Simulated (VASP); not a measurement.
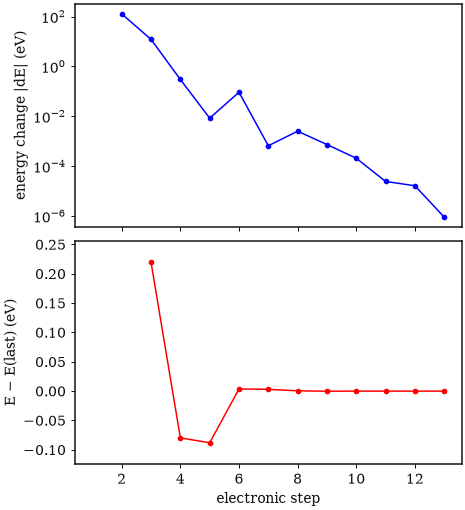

The plot shows the electronic steps of a calculation: energy change |dE|, free energy less its last value. The first two energies lie far off the scale and aren't drawn.

SnSe (2 atoms in the cell), run with VASP.

INCAR
```
ENCUT = 520.000000
GGA = PE
PREC = Accurate
IBRION = -1
ISIF = 2
NBANDS = 17
NELM = 120
NSW = 0
LASPH = .TRUE.
LCHARG = .FALSE.
LWAVE = .FALSE.
LREAL = .FALSE.
ISPIN = 2
MAGMOM = -0.5 0.5
ISMEAR = -5
SIGMA = 0.005
EDIFF = 1e-06
```

KPOINTS
```
KPOINTS created by Atomic Simulation Environment
0
Gamma
8 8 8
0 0 0
```

POSCAR
```
Sn Se
 1.0000000000000000
     0.0000000000000000    2.9508617510000001    2.9508617510000001
     2.9508617510000001    0.0000000000000000    2.9508617510000001
     2.9508617510000001    2.9508617510000001    0.0000000000000000
 Sn  Se
   1   1
Cartesian
  0.0000000000000000  0.0000000000000000  0.0000000000000000
  2.9508617510000001  2.9508617510000001  2.9508617510000001
```

Did the calculation converge?

Answer. Converged, in 13 steps. The energy change falls unevenly and jumps up by a factor of two or more twice on the way down. The jump at step 6 comes where the charge density, held fixed for the first 5 steps, starts to be updated.

The VASP run behind this (2 atoms in its input) took 48 s of wall time on one MPI rank of Intel Xeon Platinum 8488C. The command was `mpirun -np 1 vasp_std`. The host was shared with other jobs, which can slow a run.
